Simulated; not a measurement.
# EuAl₂Ga₂: which moments are parallel?

EuAl₂Ga₂ (space group I4/mmm, No. 139). Collinear spins, PBE+U. Red arrows stand for moments up, blue ones for moments down; the arrows' direction in space is only a way to draw them. Other atoms are drawn small. Thin lines mark a cell that repeats in the calculation.

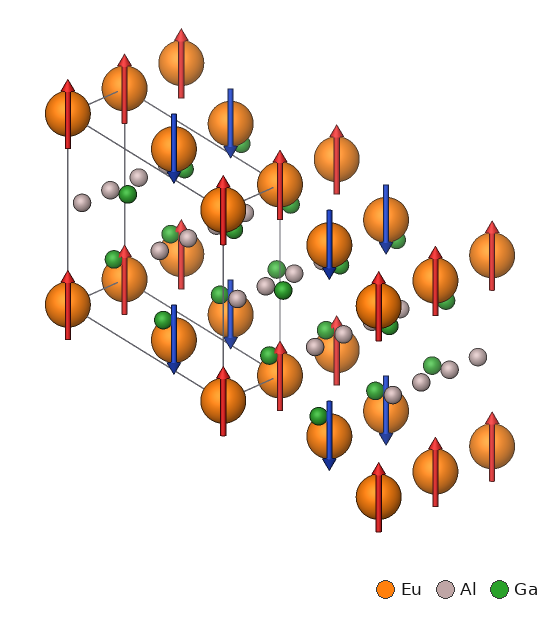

The Eu atoms carry 6.92 μB each, as the program attributes them to the atoms. Counted once each, as many moments point up as down, so the order is antiferromagnetic; the picture shows some atoms more than once. Seen from any one Eu atom, all four Eu at 4.27 Å are antiparallel; all four Eu at 6.04 Å are parallel; of the 8 Eu at 6.26 Å, 4 are parallel and 4 antiparallel. One run doesn't tell whether another order has a lower energy.

Cost of the run (SCF, PBE+U, spin-polarised, EuAl2Ga2, 10 atoms, k-mesh 12×12×6, cutoff 420 eV): 3.7 min of wall time on 4 threads of Arm Neoverse V2, shared host.
